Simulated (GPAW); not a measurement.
# Cost against accuracy in the optics of CdSe (Cadmoselite)

Aim: to see which settings the spectrum of CdSe (Cadmoselite) depends on, and what each costs. The cell comes from an older database entry, whose edges can differ from later determinations, mostly by under a per cent.

Program: GPAW 26.7.0. Level of theory: DFT, PBE, plane-wave PAW (GPAW data sets), scalar-relativistic, RPA, optical limit. Results are calculated unless marked as measured.

The database entry behind the starting cell differs from later determinations by our own check (inner coordinate of an old entry), so it need not match the best structure at ambient conditions.

## (1) The structure

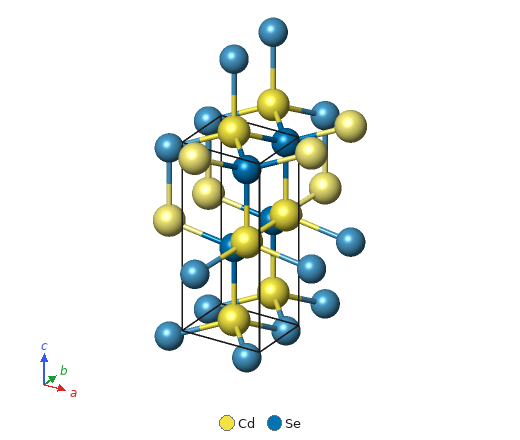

The starting structure, seen slightly off an axis (cadmium yellow, selenium blue). 1×2×1 cells are drawn. Some periodic images of atoms are drawn too.

Coordinates:

```
Cd Se
1.0
     4.30000    0.00000    0.00000
    -2.15000    3.72391    0.00000
     0.00000    0.00000    7.02000
Cd Se
2 2
Direct
  0.66667 0.33333 0.50000
  0.33333 0.66667 0.00000
  0.66667 0.33333 0.88500
  0.33333 0.66667 0.38500
```

## (2) Dielectric function, RPA

Local fields let the induced charge screen the field inside the cell, which as a rule lowers ε, most along directions where the density is uneven.

File df.py:

```python
from gpaw.response.df import DielectricFunction

df = DielectricFunction('full.gpw', frequencies={'type': 'nonlinear', 'domega0': 0.03, 'omega2': 8},
                        ecut=50,
                        eta=0.15,
                        nbands=68,
                        txt='df.txt')
for direction in ['x', 'z']:
    df.get_dielectric_function(xc='RPA', direction=direction, filename=f'df_{direction}.csv')
```

Started as:

```sh
$ OMP_NUM_THREADS=1 python df.py
```

Numbers of over 12 decimals in the logs are rounded to 6 here.

The log of the run:

```text
Using integrator: PointIntegrator
NonLinearFrequencyDescriptor(from 0.000 to 45.181 eV, 452 points)
Nonperiodic BCs:  [False False False]
Using integrator: PointIntegrator
NonLinearFrequencyDescriptor(from 0.000 to 45.181 eV, 452 points)
Nonperiodic BCs:  [False False False]

Calculating chi0 body with:
    Ground state adapter containing:
    Number of spins: 1
    Number of kpoints: 324
    Number of irreducible kpoints: 43
    Number of completely occupied states: 18
    Number of partially occupied states: 18

    Linear response parametrization:
    q_c: [0.0, 0.0, 0.0]
[...]
Calculating chi0 optical extensions with:
    Ground state adapter containing:
    Number of spins: 1
    Number of kpoints: 324
    Number of irreducible kpoints: 43
    Number of completely occupied states: 18
    Number of partially occupied states: 18

    Linear response parametrization:
    Number of frequency points: 452
    Planewave cutoff: 50.0
    Number of bands: 68
    Number of planewaves: 99
    Broadening (eta): 0.15
Integrating chi0 head and wings.

Symmetries of q_c:
    Direct symmetries (Uq -> q): 6
    Indirect symmetries (TUq -> q): 6
In total 12 allowed symmetries.

43 groups of equivalent kpoints. 86.728395% reduction.

Integral kind: spectral function wings
```

Elapsed: 31 s, on 1 thread of Intel Xeon Platinum 8375C at 2.90GHz (Ice Lake), shared host; peak memory 0.46 GiB.

Read-outs, printed or worked out from the files:

```
electronic dielectric constant ε∞, mean over x, y and z (by symmetry where fewer were run) : 8.547
```

The Im ε has structure finer than the step of the table below, so its rows give means over 1 eV, whole bins alone (the curve runs from 0 to 14.0 eV). Peaks (eV: height): E ∥ x 0.7: 4.95, 1.7: 2.61, 3.6: 6.20, 4.6: 7.67, 6.2: 6.63; E ∥ z 0.7: 5.21, 1.6: 4.58, 3.7: 8.17, 4.9: 9.85, 6.3: 7.35, 7.4: 5.37.

Sum at mesh points, not converged in k; values under the direct gap are tails of Lorentzian lines. Table of Im ε by photon energy; means over each step:

| photon energy (eV) | E ∥ x | E ∥ z |
| --- | --- | --- |
| 1 | 2.04 | 2.36 |
| 2 | 2.12 | 2.17 |
| 3 | 3.71 | 3.15 |
| 4 | 5.96 | 6.75 |
| 5 | 5.86 | 6.19 |
| 6 | 5.61 | 4.97 |
| 7 | 4.78 | 4.61 |
| 8 | 3.98 | 3.79 |
| 9 | 2.40 | 2.25 |
| 10 | 1.60 | 1.71 |
| 11 | 1.33 | 1.15 |
| 12 | 0.984 | 0.965 |
| 13 | 0.739 | 0.757 |

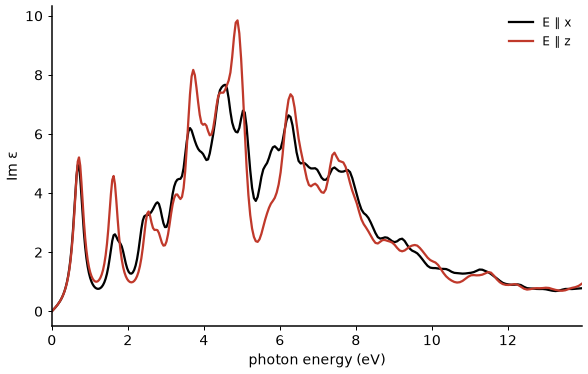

Im ε, plotted against photon energy.

## (3) Scissors of 0.4 eV

The gap is opened by hand; the transitions move up and the static response falls.

Edit df.py of step 2 so:

```diff
@@ -6,2 +6,3 @@
                         nbands=68,
+                        eshift=0.4,
                         txt='df.txt')
```

Started as:

```sh
$ OMP_NUM_THREADS=1 python df.py
```

The log of the run:

```text
Using integrator: PointIntegrator
NonLinearFrequencyDescriptor(from 0.000 to 45.181 eV, 452 points)
Nonperiodic BCs:  [False False False]
Using integrator: PointIntegrator
NonLinearFrequencyDescriptor(from 0.000 to 45.181 eV, 452 points)
Nonperiodic BCs:  [False False False]

Calculating chi0 body with:
    Ground state adapter containing:
    Number of spins: 1
    Number of kpoints: 324
    Number of irreducible kpoints: 43
    Number of completely occupied states: 18
    Number of partially occupied states: 18

    Linear response parametrization:
    q_c: [0.0, 0.0, 0.0]
[...]
Calculating chi0 optical extensions with:
    Ground state adapter containing:
    Number of spins: 1
    Number of kpoints: 324
    Number of irreducible kpoints: 43
    Number of completely occupied states: 18
    Number of partially occupied states: 18

    Linear response parametrization:
    Number of frequency points: 452
    Planewave cutoff: 50.0
    Number of bands: 68
    Number of planewaves: 99
    Broadening (eta): 0.15
Integrating chi0 head and wings.

Symmetries of q_c:
    Direct symmetries (Uq -> q): 6
    Indirect symmetries (TUq -> q): 6
In total 12 allowed symmetries.

43 groups of equivalent kpoints. 86.728395% reduction.

Integral kind: spectral function wings
```

The job ended after 32 s (1 thread; peak memory 0.46 GiB).

Read-outs, printed or worked out from the files:

| Property | Result |
| --- | --- |
| electronic dielectric constant ε∞, mean over x, y and z (by symmetry where fewer were run) | 7.351 |

The Im ε, E ∥ x has structure finer than the step of the table below, so its rows give means over 0.5 eV, whole bins alone (the curve runs from 0 to 14.0 eV). Peaks (eV: height): base run 0.68: 4.95, 1.66: 2.61, 3.64: 6.20, 4.56: 7.67, 6.23: 6.63; scissors of 0.4 eV 1.11: 5.01, 2.06: 2.63, 4.02: 6.20, 4.93: 7.68, 6.66: 6.63.

The runs together, line E ∥ x. Im ε, E ∥ x against photon energy; means over each step:

```
photon energy (eV)  base run  scissors of 0.4 eV
               0.5      2.38               0.356
               1.0      1.67                3.03
               1.5      1.68                1.16
               2.0      1.69                2.00
               2.5      3.09                1.71
               3.0      3.43                3.38
               3.5      5.25                3.60
               4.0      5.44                5.51
               4.5      7.14                5.62
               5.0      6.09                7.10
               5.5      4.47                5.68
               6.0      5.80                4.78
               6.5      5.46                6.00
               7.0      4.69                5.16
               7.5      4.75                4.66
               8.0      4.06                4.79
               8.5      2.78                3.78
               9.0      2.42                2.65
               9.5      2.07                2.41
              10.0      1.52                1.95
              10.5      1.36                1.48
              11.0      1.32                1.34
              11.5      1.28                1.35
              12.0     0.941                1.22
              12.5     0.816               0.922
              13.0     0.734               0.792
              13.5     0.737               0.726
```

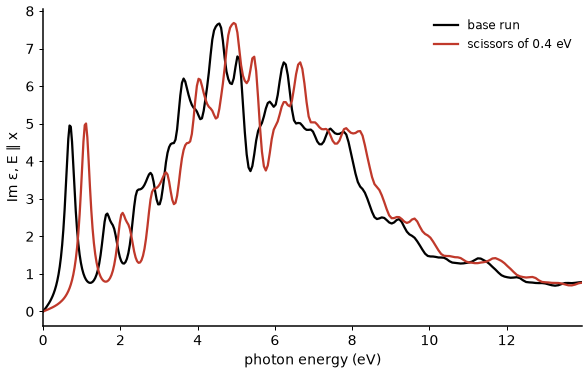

Im ε, E ∥ x against photon energy.

ε∞ goes from 8.55 to 7.35, at about the same cost.

## (4) Scissors of 0.8 eV

A scissors shift moves all empty bands up rigidly, as a cheap stand-in for the quasiparticle correction.

Edit df.py of step 3 so:

```diff
@@ -6,3 +6,3 @@
                         nbands=68,
-                        eshift=0.4,
+                        eshift=0.8,
                         txt='df.txt')
```

Started as:

```sh
$ OMP_NUM_THREADS=1 python df.py
```

The log of the run:

```text
Using integrator: PointIntegrator
NonLinearFrequencyDescriptor(from 0.000 to 45.181 eV, 452 points)
Nonperiodic BCs:  [False False False]
Using integrator: PointIntegrator
NonLinearFrequencyDescriptor(from 0.000 to 45.181 eV, 452 points)
Nonperiodic BCs:  [False False False]

Calculating chi0 body with:
    Ground state adapter containing:
    Number of spins: 1
    Number of kpoints: 324
    Number of irreducible kpoints: 43
    Number of completely occupied states: 18
    Number of partially occupied states: 18

    Linear response parametrization:
    q_c: [0.0, 0.0, 0.0]
[...]
Calculating chi0 optical extensions with:
    Ground state adapter containing:
    Number of spins: 1
    Number of kpoints: 324
    Number of irreducible kpoints: 43
    Number of completely occupied states: 18
    Number of partially occupied states: 18

    Linear response parametrization:
    Number of frequency points: 452
    Planewave cutoff: 50.0
    Number of bands: 68
    Number of planewaves: 99
    Broadening (eta): 0.15
Integrating chi0 head and wings.

Symmetries of q_c:
    Direct symmetries (Uq -> q): 6
    Indirect symmetries (TUq -> q): 6
In total 12 allowed symmetries.

43 groups of equivalent kpoints. 86.728395% reduction.

Integral kind: spectral function wings
```

Elapsed: 32 s, on 1 thread; peak memory 0.46 GiB.

Numbers from this step:

```
electronic dielectric constant ε∞, mean over x, y and z (by symmetry where fewer were run) : 6.615
```

The Im ε, E ∥ x has structure finer than the step of the table below, so its rows give means over 0.5 eV, whole bins alone (the curve runs from 0 to 14.0 eV). Peaks (eV: height): base run 0.68: 4.95, 1.66: 2.61, 3.64: 6.20, 4.56: 7.67, 6.23: 6.63; scissors of 0.8 eV 1.49: 5.05, 2.47: 2.63, 4.42: 6.21, 5.37: 7.70, 7.04: 6.67.

The runs together, line E ∥ x. The Im ε, E ∥ x by photon energy; means over each step:

```
photon energy (eV)  base run  scissors of 0.8 eV
               0.5      2.38               0.122
               1.0      1.67               0.588
               1.5      1.68                3.23
               2.0      1.69               0.998
               2.5      3.09                2.18
               3.0      3.43                1.94
               3.5      5.25                3.43
               4.0      5.44                3.88
               4.5      7.14                5.70
               5.0      6.09                6.01
               5.5      4.47                6.89
               6.0      5.80                5.24
               6.5      5.46                5.12
               7.0      4.69                6.06
               7.5      4.75                4.99
               8.0      4.06                4.67
               8.5      2.78                4.75
               9.0      2.42                3.49
               9.5      2.07                2.55
              10.0      1.52                2.37
              10.5      1.36                1.84
              11.0      1.32                1.47
              11.5      1.28                1.32
              12.0     0.941                1.37
              12.5     0.816                1.14
              13.0     0.734               0.906
              13.5     0.737               0.777
```

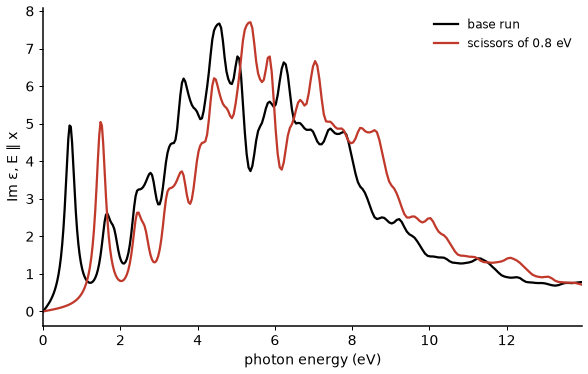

Im ε, E ∥ x against photon energy.

ε∞ goes from 8.55 to 6.61, at about the same cost.

## (5) Scissors of 1.2 eV

Edit df.py of step 4 so:

```diff
@@ -6,3 +6,3 @@
                         nbands=68,
-                        eshift=0.8,
+                        eshift=1.2,
                         txt='df.txt')
```

Started as:

```sh
$ OMP_NUM_THREADS=1 python df.py
```

The log of the run:

```text
Using integrator: PointIntegrator
NonLinearFrequencyDescriptor(from 0.000 to 45.181 eV, 452 points)
Nonperiodic BCs:  [False False False]
Using integrator: PointIntegrator
NonLinearFrequencyDescriptor(from 0.000 to 45.181 eV, 452 points)
Nonperiodic BCs:  [False False False]

Calculating chi0 body with:
    Ground state adapter containing:
    Number of spins: 1
    Number of kpoints: 324
    Number of irreducible kpoints: 43
    Number of completely occupied states: 18
    Number of partially occupied states: 18

    Linear response parametrization:
    q_c: [0.0, 0.0, 0.0]
[...]
Calculating chi0 optical extensions with:
    Ground state adapter containing:
    Number of spins: 1
    Number of kpoints: 324
    Number of irreducible kpoints: 43
    Number of completely occupied states: 18
    Number of partially occupied states: 18

    Linear response parametrization:
    Number of frequency points: 452
    Planewave cutoff: 50.0
    Number of bands: 68
    Number of planewaves: 99
    Broadening (eta): 0.15
Integrating chi0 head and wings.

Symmetries of q_c:
    Direct symmetries (Uq -> q): 6
    Indirect symmetries (TUq -> q): 6
In total 12 allowed symmetries.

43 groups of equivalent kpoints. 86.728395% reduction.

Integral kind: spectral function wings
```

Wall time 31 s (1 thread); peak memory 0.46 GiB.

This step gave:

```
electronic dielectric constant ε∞, mean over x, y and z (by symmetry where fewer were run) : 6.090
```

The Im ε, E ∥ x has structure finer than the step of the table below, so its rows give means over 1 eV, whole bins alone (the curve runs from 0 to 14.0 eV). Peaks (eV: height): base run 0.7: 4.95, 1.7: 2.61, 3.6: 6.20, 4.6: 7.67, 6.2: 6.63; scissors of 1.2 eV 1.9: 5.02, 2.9: 2.64, 4.8: 6.26, 5.8: 7.72, 7.4: 6.68.

The runs together, line E ∥ x. Im ε, E ∥ x against photon energy; means over each step:

```csv
photon energy (eV),base run,scissors of 1.2 eV
1,2.04,0.234
2,2.12,2.13
3,3.71,1.79
4,5.96,3.41
5,5.86,5.48
6,5.61,6.57
7,4.78,5.29
8,3.98,5.02
9,2.40,4.40
10,1.60,2.60
11,1.33,1.78
12,0.984,1.36
13,0.739,1.11
```

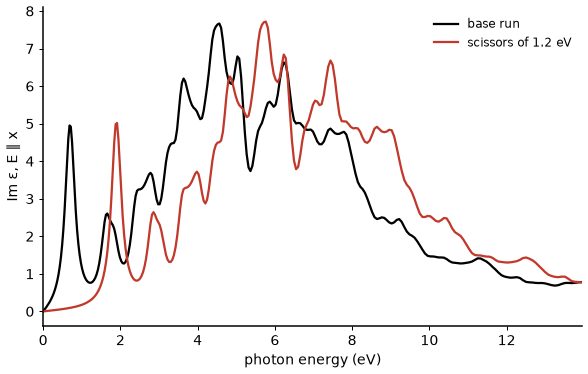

Im ε, E ∥ x, plotted against photon energy.

ε∞ goes from 8.55 to 6.09, at about the same cost.

## (6) Scissors of 1.6 eV

Edit df.py of step 5 so:

```diff
@@ -6,3 +6,3 @@
                         nbands=68,
-                        eshift=1.2,
+                        eshift=1.6,
                         txt='df.txt')
```

Started as:

```sh
$ OMP_NUM_THREADS=1 python df.py
```

The log of the run:

```text
Using integrator: PointIntegrator
NonLinearFrequencyDescriptor(from 0.000 to 45.181 eV, 452 points)
Nonperiodic BCs:  [False False False]
Using integrator: PointIntegrator
NonLinearFrequencyDescriptor(from 0.000 to 45.181 eV, 452 points)
Nonperiodic BCs:  [False False False]

Calculating chi0 body with:
    Ground state adapter containing:
    Number of spins: 1
    Number of kpoints: 324
    Number of irreducible kpoints: 43
    Number of completely occupied states: 18
    Number of partially occupied states: 18

    Linear response parametrization:
    q_c: [0.0, 0.0, 0.0]
[...]
Calculating chi0 optical extensions with:
    Ground state adapter containing:
    Number of spins: 1
    Number of kpoints: 324
    Number of irreducible kpoints: 43
    Number of completely occupied states: 18
    Number of partially occupied states: 18

    Linear response parametrization:
    Number of frequency points: 452
    Planewave cutoff: 50.0
    Number of bands: 68
    Number of planewaves: 99
    Broadening (eta): 0.15
Integrating chi0 head and wings.

Symmetries of q_c:
    Direct symmetries (Uq -> q): 6
    Indirect symmetries (TUq -> q): 6
In total 12 allowed symmetries.

43 groups of equivalent kpoints. 86.728395% reduction.

Integral kind: spectral function wings
```

Wall time 31 s (1 thread); peak memory 0.46 GiB.

This step gave:

| Item | Value |
| --- | --- |
| electronic dielectric constant ε∞, mean over x, y and z (by symmetry where fewer were run) | 5.683 |

The Im ε, E ∥ x has structure finer than the step of the table below, so its rows give means over 1 eV, whole bins alone (the curve runs from 0 to 14.0 eV). Peaks (eV: height): base run 0.7: 4.95, 1.7: 2.61, 3.6: 6.20, 4.6: 7.67, 6.2: 6.63; scissors of 1.6 eV 2.3: 5.02, 3.3: 2.65, 5.2: 6.22, 6.1: 7.72, 7.8: 6.68.

The runs together, line E ∥ x. Table of Im ε, E ∥ x by photon energy; means over each step:

```
photon energy (eV)  base run  scissors of 1.6 eV
                 1      2.04               0.107
                 2      2.12                1.86
                 3      3.71                1.60
                 4      5.96                2.63
                 5      5.86                4.69
                 6      5.61                6.44
                 7      4.78                5.24
                 8      3.98                5.58
                 9      2.40                4.76
                10      1.60                3.15
                11      1.33                2.17
                12     0.984                1.42
                13     0.739                1.29
```

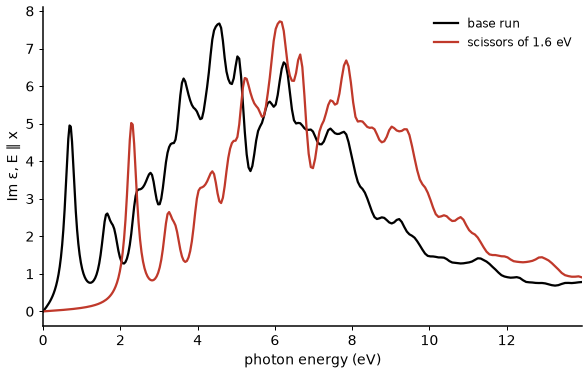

Im ε, E ∥ x, plotted against photon energy.

ε∞ goes from 8.55 to 5.68, at about the same cost.

## (7) Scissors of 2 eV

Edit df.py of step 6 so:

```diff
@@ -6,3 +6,3 @@
                         nbands=68,
-                        eshift=1.6,
+                        eshift=2.0,
                         txt='df.txt')
```

Started as:

```sh
$ OMP_NUM_THREADS=1 python df.py
```

The log of the run:

```text
Using integrator: PointIntegrator
NonLinearFrequencyDescriptor(from 0.000 to 45.181 eV, 452 points)
Nonperiodic BCs:  [False False False]
Using integrator: PointIntegrator
NonLinearFrequencyDescriptor(from 0.000 to 45.181 eV, 452 points)
Nonperiodic BCs:  [False False False]

Calculating chi0 body with:
    Ground state adapter containing:
    Number of spins: 1
    Number of kpoints: 324
    Number of irreducible kpoints: 43
    Number of completely occupied states: 18
    Number of partially occupied states: 18

    Linear response parametrization:
    q_c: [0.0, 0.0, 0.0]
[...]
Calculating chi0 optical extensions with:
    Ground state adapter containing:
    Number of spins: 1
    Number of kpoints: 324
    Number of irreducible kpoints: 43
    Number of completely occupied states: 18
    Number of partially occupied states: 18

    Linear response parametrization:
    Number of frequency points: 452
    Planewave cutoff: 50.0
    Number of bands: 68
    Number of planewaves: 99
    Broadening (eta): 0.15
Integrating chi0 head and wings.

Symmetries of q_c:
    Direct symmetries (Uq -> q): 6
    Indirect symmetries (TUq -> q): 6
In total 12 allowed symmetries.

43 groups of equivalent kpoints. 86.728395% reduction.

Integral kind: spectral function wings
```

The job ended after 34 s (1 thread; peak memory 0.46 GiB).

Read-outs, printed or worked out from the files:

| Item | Value |
| --- | --- |
| electronic dielectric constant ε∞, mean over x, y and z (by symmetry where fewer were run) | 5.355 |

The Im ε, E ∥ x has structure finer than the step of the table below, so its rows give means over 1 eV, whole bins alone (the curve runs from 0 to 14.0 eV). Peaks (eV: height): base run 0.7: 4.95, 1.7: 2.61, 3.6: 6.20, 4.6: 7.67, 6.2: 6.63; scissors of 2 eV 2.7: 5.10, 3.6: 2.65, 5.7: 6.21, 6.5: 7.76, 8.3: 6.65.

The runs together, line E ∥ x. The Im ε, E ∥ x by photon energy; means over each step:

```csv
photon energy (eV),base run,scissors of 2 eV
1,2.04,0.0649
2,2.12,0.482
3,3.71,2.13
4,5.96,2.17
5,5.86,3.77
6,5.61,6.02
7,4.78,5.94
8,3.98,5.67
9,2.40,4.84
10,1.60,4.07
11,1.33,2.46
12,0.984,1.64
13,0.739,1.37
```

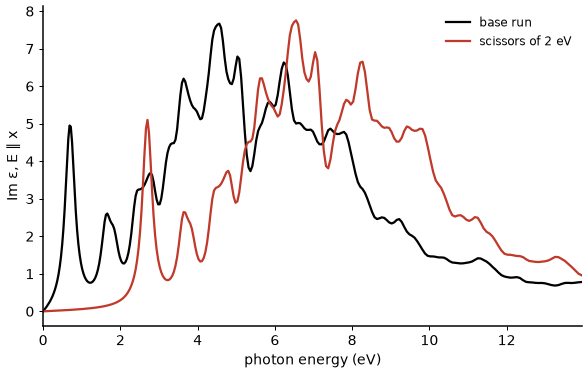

Im ε, E ∥ x, plotted against photon energy.

ε∞ goes from 8.55 to 5.36, at about the same cost.

## (8) Runs side by side

Times are for 1 thread of Intel Xeon Platinum 8375C at 2.90GHz (Ice Lake), shared host. The runs compared:

| no. | run | electronic dielectric constant ε∞, mean over x, y and z (by symmetry where fewer were run) | time | memory (GiB) |
| --- | --- | --- | --- | --- |
| 1 | dielectric function, RPA | 8.547 | 31 s | 0.46 |
| 2 | scissors of 0.4 eV | 7.351 | 32 s | 0.46 |
| 3 | scissors of 0.8 eV | 6.615 | 32 s | 0.46 |
| 4 | scissors of 1.2 eV | 6.090 | 31 s | 0.46 |
| 5 | scissors of 1.6 eV | 5.683 | 31 s | 0.46 |
| 6 | scissors of 2 eV | 5.355 | 34 s | 0.46 |

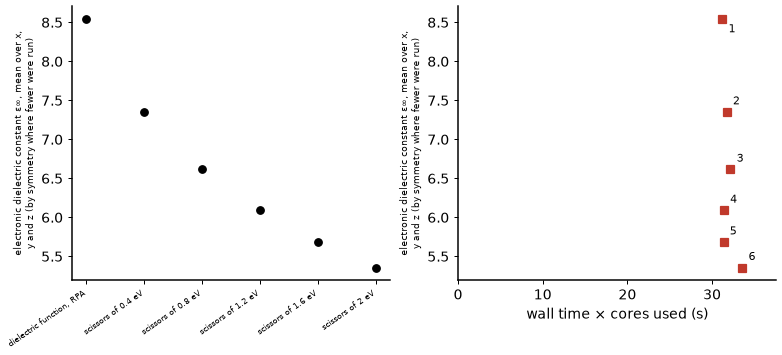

The series as plots; the last panel sets the first result against cost, with the runs numbered as in the table.

## (9) Outcome

* electronic dielectric constant ε∞, mean over x, y and z (by symmetry where fewer were run) (RPA): 8.55

What this shows: ε∞ moves most in “scissors of 2 eV” (-37 %), “scissors of 1.6 eV” (-34 %) and “scissors of 1.2 eV” (-29 %). Local fields change the static value along x from 9.27 to 8.49 (-8 %). Across the runs of step 8 the electronic dielectric constant ε∞, mean over x, y and z (by symmetry where fewer were run) runs from 5.36 (scissors of 2 eV) to 8.55 (dielectric function, RPA). Excitons and phonon-assisted transitions are missing; PBE gaps are as a rule too small, which pulls the onset down and ε∞ up. In this version of GPAW the matrix elements of the optical limit are incomplete, which can lower ε − 1 by up to a tenth where first-row anions or d states rule, and shift it by more in d metals. In the base run the sum runs over mesh points 0.22 Å⁻¹ apart with no interpolation, so peaks are partly noise of the mesh and static values carry its error.

[Machine, clock and banner lines and Python warnings are left out of the logs.]

[Logs are printed without paths, hosts, clocks, repeated set-up lines and the standing remarks that a program may print on its own settings, such as how far it seeks lower states.]

[Hosts, paths, dates, database ids (printed as entryN), source tags and the programs' standing remarks are cut or masked in the printed files.]
